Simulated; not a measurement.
**Single-point calculation of C5H2AlClF6O3**

The run: single-point calculation of C5H2AlClF6O3, multiplicity 9, SMILES [OH][Al-]1([Cl])[O]C(C(F)(F)F)=CC(C(F)(F)F)=[O+]1. Method and program: UKS BLYP-d3bj/def2-TZVPP.

Some settings of this run were made unusual or wrong on purpose. The geometry comes from this level: PBE0-D4/def2-TZVP.

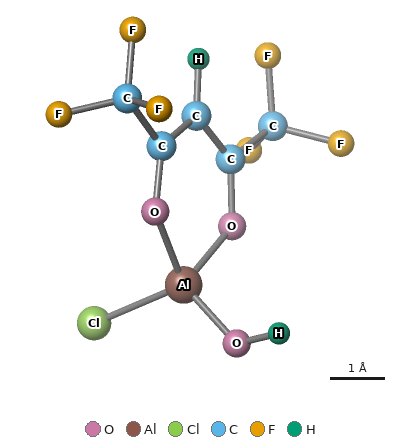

Fig. 1: The structure (ball-and-stick view, seen at a tilt). Sticks mark near contacts. Bond lengths as drawn: Al–Cl 2.09 Å, Al–O 1.68 to 1.83 Å, C–C 1.39 to 1.53 Å, C–F 1.33 Å, C–H 1.08 Å, C–O 1.26 Å and H–O 0.95 Å.

Input:
```yaml
crystal:
  periodic: [false, false, false]
  atoms:
    - {symbol: O, position_ang: [0.162118, -0.389336, 3.459370]}
    - {symbol: Al, position_ang: [-0.620733, 0.245644, 2.114353]}
    - {symbol: Cl, position_ang: [-2.349272, 1.383671, 2.409842]}
    - {symbol: O, position_ang: [0.500925, 1.193785, 1.015279]}
    - {symbol: C, position_ang: [0.664893, 1.019587, -0.221665]}
    - {symbol: C, position_ang: [1.597491, 2.051193, -0.871079]}
    - {symbol: F, position_ang: [1.134957, 3.276000, -0.659308]}
    - {symbol: F, position_ang: [1.705547, 1.861770, -2.183615]}
    - {symbol: F, position_ang: [2.809666, 1.953488, -0.332674]}
    - {symbol: C, position_ang: [0.113235, 0.003556, -0.990390]}
    - {symbol: C, position_ang: [-0.670878, -0.967614, -0.382493]}
    - {symbol: C, position_ang: [-1.218721, -2.138332, -1.210118]}
    - {symbol: F, position_ang: [-2.539732, -2.188717, -1.103378]}
    - {symbol: F, position_ang: [-0.709700, -3.279521, -0.754789]}
    - {symbol: F, position_ang: [-0.903297, -2.023050, -2.497566]}
    - {symbol: O, position_ang: [-0.986011, -1.018505, 0.836275]}
    - {symbol: H, position_ang: [0.951958, -0.922675, 3.469943]}
    - {symbol: H, position_ang: [0.319954, -0.049945, -2.046285]}
basis:
  gaussian: {orbitals: def2-TZVPP}
magnetization: {spin_polarized: true, initial_magnetization: 8}
hamiltonian: {xc: {name: BLYP}, dispersion: d3bj}
scf: {lower_state_search: off}
```

Run on 10 CPU threads, shared host.

Launched with:
```bash
dft run in.yaml --threads 10 --pin off --events-out ev --progress --plain --max-ram 110592MiB --backend cuda --devices 0, --max-vram 75GiB
```

What the program printed:
```
Functional definition: BLYP
  name "BLYP"
  cite "Becke, Phys. Rev. A 38, 3098 (1988) doi:10.1103/PhysRevA.38.3098"
  cite "Lee, Yang & Parr, Phys. Rev. B 37, 785 (1988) doi:10.1103/PhysRevB.37.785"
  parameter beta = 0.0042
  parameter a = 0.04918
  parameter b = 0.132
  parameter c = 0.2533
  parameter d = 0.349
  exchange = b88_x(beta = beta)
  correlation = lyp_c(a = a, b = b, c = c, d = d)
these checks for a lower state are left out or cut short: stability, starts, cluster_reference, orbital_swaps, neighbouring_geometries, increment
2970 factors; their error is unknown
mean field evaluation 1: about -46695.9628 eV, gradient 1.1e2 eV
mean field evaluation 2: about -44442.1503 eV, gradient 6.1e2 eV
mean field evaluation 4: about -46719.0426 eV, gradient 9.4e1 eV
mean field evaluation 8: about -46767.8365 eV, gradient 1.3e1 eV
mean field evaluation 16: about -46766.5520 eV, gradient 1.8e1 eV
mean field -46769.46716700 eV, -1718.7462169039 hartree, gradient 2.4e-6 eV, S^2 20.012086; 0 other end points of the search recorded, 0 dependent functions left out
reference -46769.46763150 eV, -1718.7462339740 hartree; 74, 66 occupied and 472, 480 virtual orbitals, 2970 factors
Total energy: -46770.58887255 eV, -1718.7874388223 hartree
Checks for a lower state left out: stability, starts, cluster_reference, orbital_swaps, neighbouring_geometries, increment
```

What the run reported:

- outcome: converged
- total energy: −46770.5889 eV
- mean-field energy: −46769.4676 eV
- dispersion energy: −1.1212 eV
- ⟨S²⟩: 20.012
- wall time: 3.6 s (CPU time 9.6 s)
- peak memory: 1.6 GiB

Diagnosis:

This input holds a deliberate fault: spin. The program still converged, but the numbers can't be taken as results for the intended system.

Hardware: one NVIDIA H100 GPU, with 10 threads of AMD EPYC 7R13. The machine was shared with other jobs. The program was a development build.
